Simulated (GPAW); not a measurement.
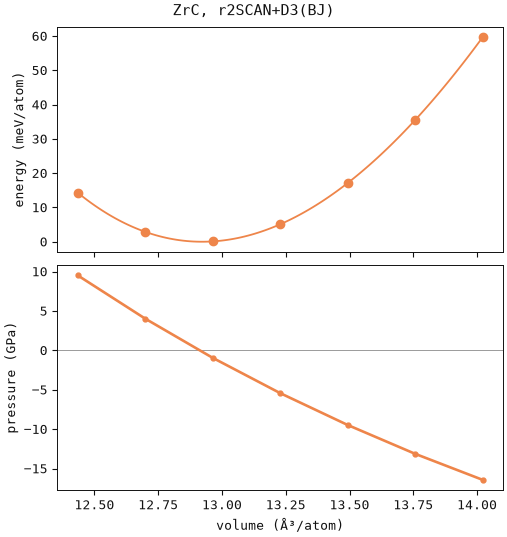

The figure shows the energy and pressure against volume for ZrC, space group Fm-3m (No. 225).

Cell as given: a = 3.345 Å, b = 3.345 Å, c = 3.345 Å, α = 60.00°, β = 60.00°, γ = 60.00°; 2 atoms.

How it was computed, with GPAW 26.7.0: PAW DFT in plane waves, on a grid or in atomic orbitals, no spin polarisation; energies at scaled volumes of the given cell, shape and fractions fixed, counted from the fit's minimum, third-order Birch-Murnaghan fit. Level: r2SCAN with D3(BJ).

k mesh 8×8×8; occupations Fermi–Dirac; smearing width 0.05 eV; potentials GPAW PAW data sets (gpaw data 1.2.1); wave cutoff 800 eV; program settings basis pw.

Question: Give the fitted equation-of-state parameters.

Answer: A third-order Birch–Murnaghan fit gives V0 = 12.92 Å³/atom, B0 = 234 GPa and B′ = 4.0.

Question: How does the pressure vary with volume?

Answer: It falls from 9.51 GPa at volume 12.43 Å³/atom to −16.43 GPa at 14.02 Å³/atom, and changes sign near 12.91 Å³/atom.

Caveats: the fit and the printed pressures don't fully agree, or the minimum lies near the end of the range.

Time and hardware: the r2SCAN+D3(BJ) equation of state behind this (2 atoms in its input) needed 6.7 min of wall time on one thread of Arm Neoverse V1. The host was shared with other jobs, which can slow a run.
